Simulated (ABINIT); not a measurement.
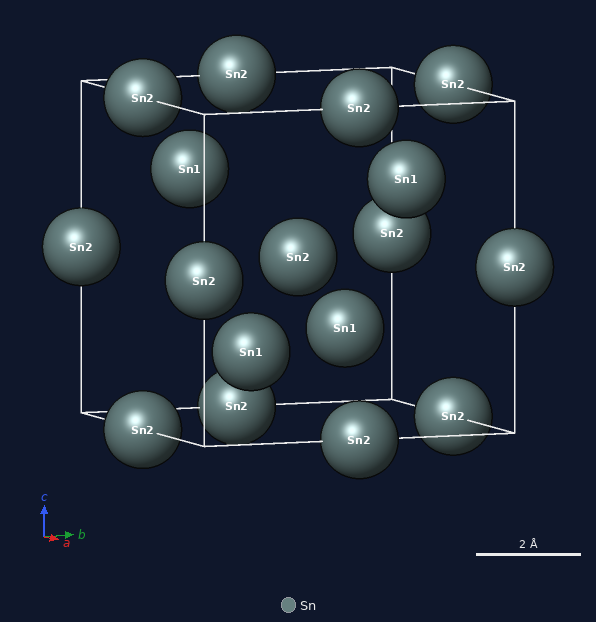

Figure 1. The structure as given in the input (spheres-only view of the cell 4 times as large as that of the calculation, set on its symmetry axes, seen slightly off an axis; atoms are numbered from 1 in the order of the input). An atom can appear more than once, as a periodic image.

**Sn: geometry relaxation (part 1 of 2)**

- system: Sn (Fd-3m, 2 atoms in the cell)
- method: Kohn-Sham DFT of a periodic cell, LDA, PseudoDojo NC SR LDA v0.4.1 standard, no spin polarisation (ABINIT 10.8.3)

The structure derives from an entry of the Crystallography Open Database.

## Output
```
.Version 10.8.3 of ABINIT
 Symmetries : space group Fd -3 m (#227); Bravais cF (face-center cubic)
================================================================================
 Values of the parameters that define the memory need of the present run
     intxc =       0    ionmov =       2      iscf =       7    lmnmax =       6
     lnmax =       6     mgfft =      54  mpssoang =       3    mqgrid =    3001
     natom =       2  nloc_mem =       1    nspden =       1   nspinor =       1
    nsppol =       1      nsym =      48    n1xccc =    2501    ntypat =       1
    occopt =       3   xclevel =       1
       mpw =        5946          nfft =      157464          nkpt =          10
================================================================================
================================================================================

--------------------------------------------------------------------------------
------------- Echo of variables that govern the present computation ------------
--------------------------------------------------------------------------------
 -outvars: echo values of preprocessed input variables --------
            acell      8.6410320500E+00  8.6410320500E+00  8.6410320500E+00 Bohr
              amu      1.18710000E+02
          chkprim           0
      chksymtnons           0
          dilatmx      1.08000000E+00
             ecut      3.60000000E+01 Hartree
           ecutsm      5.00000000E-01 Hartree
           ionmov           2
              ixc           7
         kptrlatt        5    0    0      0    5    0      0    0    5
          kptrlen      4.32051603E+01
            natom           2
            nband          18
            ngfft          54      54      54
             nkpt          10
            nstep          80
             nsym          48
            ntime          50
           ntypat           1
           occopt           3
          optcell           2
           prtden           0
        prtebands           0
           prteig           0
            prtwf           0
            rprim      0.0000000000E+00  7.0710678120E-01  7.0710678120E-01
                       7.0710678120E-01  0.0000000000E+00  7.0710678120E-01
                       7.0710678120E-01  7.0710678120E-01  0.0000000000E+00
          spgroup         227
           tolmxf      2.00000000E-05
           tolsym      1.00000000E-06
           tolvrs      1.00000000E-12
           tsmear      1.83746611E-03 Hartree
            typat      1  1
           xangst      4.8500141968E+00  4.8500141968E+00  4.8500141968E+00
                       3.2333427979E+00  3.2333427979E+00  3.2333427979E+00
            xcart      9.1651985387E+00  9.1651985387E+00  9.1651985387E+00
                       6.1101323591E+00  6.1101323591E+00  6.1101323591E+00
             xred      7.5000000000E-01  7.5000000000E-01  7.5000000000E-01
                       5.0000000000E-01  5.0000000000E-01  5.0000000000E-01
            znucl       50.00000

================================================================================

 chkinp: Checking input parameters for consistency.

================================================================================
== DATASET  1 ==================================================================

--- !DatasetInfo
iteration_state: {dtset: 1, }
dimensions: {natom: 2, nkpt: 10, mband: 18, nsppol: 1, nspinor: 1, nspden: 1, mpw: 5946, }
cutoff_energies: {ecut:  36.0, pawecutdg:  -1.0, }
electrons: {nelect:   2.80000000E+01, charge:   0.00000000E+00, occopt:   3.00000000E+00, tsmear:   1.83746611E-03, }
meta: {optdriver: 0, ionmov: 2, optcell: 2, iscf: 7, paral_kgb: 0, }
...

 Exchange-correlation functional for the present dataset will be:
  LDA: Perdew-Wang 92 LSD fit to Ceperley-Alder data - ixc=7
  J.P.Perdew and Y.Wang, PRB 45, 13244 (1992)

 Real(R)+Recip(G) space primitive vectors, cartesian coordinates (Bohr,Bohr^-1):
 R(1)=  0.0000000  6.1101324  6.1101324  G(1)= -0.0818313  0.0818313  0.0818313
 R(2)=  6.1101324  0.0000000  6.1101324  G(2)=  0.0818313 -0.0818313  0.0818313
 R(3)=  6.1101324  6.1101324  0.0000000  G(3)=  0.0818313  0.0818313 -0.0818313
 Unit cell volume ucvol=  4.5622791E+02 bohr^3
 Angles (23,13,12)=  6.00000000E+01  6.00000000E+01  6.00000000E+01 degrees

 getcut: wavevector=  0.0000  0.0000  0.0000  ngfft=  54  54  54
         ecut(hartree)=     41.990   => boxcut(ratio)=   2.14307

--- Pseudopotential description ------------------------------------------------
- pspini: atom type   1  psp file is ./Sn.upf
  50.00000  14.00000  180309                  znucl, zion, pspdat
12 -1012 2 -1 1608                            pspcod,pspxc,lmax,lloc,mmax
     nproj     2     2     2

   1.81892338E+03                                ecore*ucvol(ha*bohr**3)
--------------------------------------------------------------------------------

================================================================================

=== [ionmov= 2] Broyden-Fletcher-Goldfarb-Shanno method (forces)
================================================================================

--- Iteration: ( 1/50) Internal Cycle: (1/1)
--------------------------------------------------------------------------------

---SELF-CONSISTENT-FIELD CONVERGENCE--------------------------------------------

--- !BeginCycle
iteration_state: {dtset: 1, itime: 1, icycle: 1, }
solver: {iscf: 7, nstep: 80, nline: 4, wfoptalg: 0, }
tolerances: {tolvrs: 1.00E-12, }
...

     iter   Etot(hartree)      deltaE(h)  residm     vres2
 ETOT  1  -156.59920628749    -1.566E+02 5.108E-01 5.658E+00
 ETOT  2  -157.15408953540    -5.549E-01 1.827E-02 4.065E+00
 ETOT  3  -157.15428655532    -1.970E-04 4.555E-04 5.161E-01
 ETOT  4  -157.15430806233    -2.151E-05 1.908E-04 1.843E-02
 ETOT  5  -157.15430905272    -9.904E-07 1.887E-05 1.346E-03
 ETOT  6  -157.15430925062    -1.979E-07 8.512E-06 1.063E-05
 ETOT  7  -157.15430925101    -3.988E-10 8.970E-07 4.882E-08
 ETOT  8  -157.15430925102    -7.560E-12 3.921E-07 1.113E-09
 ETOT  9  -157.15430925101     8.583E-12 4.219E-08 1.614E-12
 ETOT 10  -157.15430925102    -5.144E-12 1.809E-08 9.757E-15

 At SCF step   10       vres2   =  9.76E-15 < tolvrs=  1.00E-12 =>converged.

 Cartesian components of stress tensor (hartree/bohr^3)
  sigma(1 1)= -1.17947742E-05  sigma(3 2)=  0.00000000E+00
  sigma(2 2)= -1.17947742E-05  sigma(3 1)=  0.00000000E+00
  sigma(3 3)= -1.17947742E-05  sigma(2 1)=  0.00000000E+00

--- !ResultsGS
iteration_state: {dtset: 1, itime: 1, icycle: 1, }
comment   : Summary of ground state results
lattice_vectors:
- [  0.0000000,   6.1101324,   6.1101324, ]
- [  6.1101324,   0.0000000,   6.1101324, ]
- [  6.1101324,   6.1101324,   0.0000000, ]
lattice_lengths: [   8.64103,    8.64103,    8.64103, ]
lattice_angles: [ 60.000,  60.000,  60.000, ] # degrees, (23, 13, 12)
lattice_volume:   4.5622791E+02
convergence: {deltae: -5.144E-12, res2:  9.757E-15, residm:  1.809E-08, diffor: null, }
etotal    :  -1.57154309E+02
entropy   :   0.00000000E+00
fermie    :   1.44249028E-01
cartesian_stress_tensor: # hartree/bohr^3
- [ -1.17947742E-05,   0.00000000E+00,   0.00000000E+00, ]
- [  0.00000000E+00,  -1.17947742E-05,   0.00000000E+00, ]
- [  0.00000000E+00,   0.00000000E+00,  -1.17947742E-05, ]
pressure_GPa:   3.4701E-01
xred      :
- [  7.5000E-01,   7.5000E-01,   7.5000E-01, Sn]
- [  5.0000E-01,   5.0000E-01,   5.0000E-01, Sn]
cartesian_forces: # hartree/bohr
- [ -3.44285354E-31,   1.03285606E-30,  -3.44285354E-31, ]
- [  3.44285354E-31,  -1.03285606E-30,   3.44285354E-31, ]
force_length_stats: {min:   1.14186534E-30, max:   1.14186534E-30, mean:   1.14186534E-30, }
...

 Integrated electronic density in atomic spheres:
 ------------------------------------------------
 Atom  Sphere_radius  Integrated_density
    1        2.00000         10.56410271
    2        2.00000         10.57190836

---OUTPUT-----------------------------------------------------------------------

 Cartesian coordinates (xcart) [bohr]
  9.16519853868231E+00  9.16519853868231E+00  9.16519853868231E+00
  6.11013235912154E+00  6.11013235912154E+00  6.11013235912154E+00
 Reduced coordinates (xred)
  7.50000000000000E-01  7.50000000000000E-01  7.50000000000000E-01
  5.00000000000000E-01  5.00000000000000E-01  5.00000000000000E-01
 Cartesian forces (fcart) [Ha/bohr]; max,rms= 1.03286E-30 6.59256E-31 (free atoms)
 -3.44285353728705E-31  1.03285606118611E-30 -3.44285353728705E-31
  3.44285353728705E-31 -1.03285606118611E-30  3.44285353728705E-31
 Gradient of E wrt nuclear positions in reduced coordinates (gred)
 -4.20725816117873E-30  4.20725816117873E-30 -4.20725816117873E-30
  4.20725816117873E-30 -4.20725816117873E-30  4.20725816117873E-30
 Scale of Primitive Cell (acell) [bohr]
  8.64103205000000E+00  8.64103205000000E+00  8.64103205000000E+00
 Real space primitive translations (rprimd) [bohr]
  0.00000000000000E+00  6.11013235912154E+00  6.11013235912154E+00
  6.11013235912154E+00  0.00000000000000E+00  6.11013235912154E+00
  6.11013235912154E+00  6.11013235912154E+00  0.00000000000000E+00
 Unitary Cell Volume (ucvol) [Bohr^3]=  4.56227910106016E+02
 Angles (23,13,12)= [degrees]
  6.00000000000000E+01  6.00000000000000E+01  6.00000000000000E+01
 Lengths [Bohr]
  8.64103205016439E+00  8.64103205016439E+00  8.64103205016439E+00
 Stress tensor in cartesian coordinates (strten) [Ha/bohr^3]
 -1.17947742491048E-05  0.00000000000000E+00  0.00000000000000E+00
  0.00000000000000E+00 -1.17947742491083E-05  0.00000000000000E+00
  0.00000000000000E+00  0.00000000000000E+00 -1.17947742491117E-05
 Total energy (etotal) [Ha]= -1.57154309251018E+02

--- Iteration: ( 2/50) Internal Cycle: (1/1)
--------------------------------------------------------------------------------

---SELF-CONSISTENT-FIELD CONVERGENCE--------------------------------------------

--- !BeginCycle
iteration_state: {dtset: 1, itime: 2, icycle: 1, }
solver: {iscf: 7, nstep: 80, nline: 4, wfoptalg: 0, }
tolerances: {tolvrs: 1.00E-12, }
...

     iter   Etot(hartree)      deltaE(h)  residm     vres2
 ETOT  1  -157.15428802003    -1.572E+02 1.809E-08 4.870E-01
 ETOT  2  -157.15431298863    -2.497E-05 1.481E-08 2.348E-02
 ETOT  3  -157.15431426056    -1.272E-06 1.984E-08 5.848E-03
 ETOT  4  -157.15431455213    -2.916E-07 1.129E-08 1.238E-04
 ETOT  5  -157.15431455861    -6.476E-09 1.922E-09 6.537E-07
 ETOT  6  -157.15431455862    -1.378E-11 2.949E-11 6.098E-09
 ETOT  7  -157.15431455862    -2.615E-12 6.404E-12 7.421E-11
 ETOT  8  -157.15431455863    -4.178E-12 1.387E-13 2.958E-13

 At SCF step    8       vres2   =  2.96E-13 < tolvrs=  1.00E-12 =>converged.

 Cartesian components of stress tensor (hartree/bohr^3)
  sigma(1 1)= -1.01131353E-05  sigma(3 2)=  0.00000000E+00
  sigma(2 2)= -1.01131353E-05  sigma(3 1)=  0.00000000E+00
  sigma(3 3)= -1.01131353E-05  sigma(2 1)=  0.00000000E+00
```

Launch command: `mpirun --bind-to none -np 4 abinit run.abi > log 2>&1`.
